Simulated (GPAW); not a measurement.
# Bands of GaGeTe along high-symmetry lines

GaGeTe, trigonal, space group R3̄m (No. 166), a = 4.072 Å and c = 36.015 Å. The bands below were calculated in GPAW with the LDA functional (a plane-wave cutoff of 450 eV). Dots are the computed points. Zero is the top of the valence band.

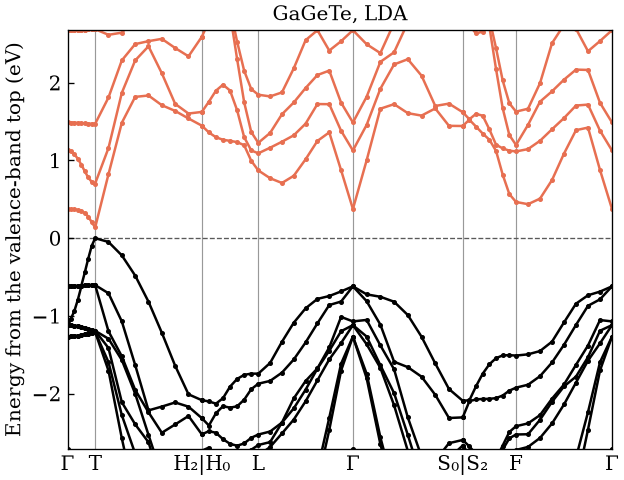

Both band edges lie at T on this path. The smallest gap on the path, 0.14 eV, is a vertical one to within 0.01 eV. The run leaves out spin–orbit coupling, which for Te splits and shifts bands noticeably.

```
point  highest filled (eV)  lowest empty (eV)  difference (eV)
    Γ                −0.62               0.38             1.00
    T                 0.00               0.14             0.14
   H₂                −2.08               1.45             3.53
   H₀                −2.08               1.45             3.53
    L                −1.74               0.87             2.62
   S₀                −2.09               1.44             3.54
   S₂                −2.09               1.44             3.54
    F                −1.51               0.47             1.98
```

Wall times in the study that this comes from, which may hold more runs than are used here (GPAW, LDA, GaGeTe, 6 atoms, cutoff 450 eV), all on 4 MPI ranks of Arm Neoverse V1, shared host:

| run | k-mesh | wall time |
| --- | --- | --- |
| SCF | 6×6×6 | 70 s |
| bands | – | 1.9 min |

Each time is that of one step. Some steps read the files of earlier runs, which need not all be listed here.
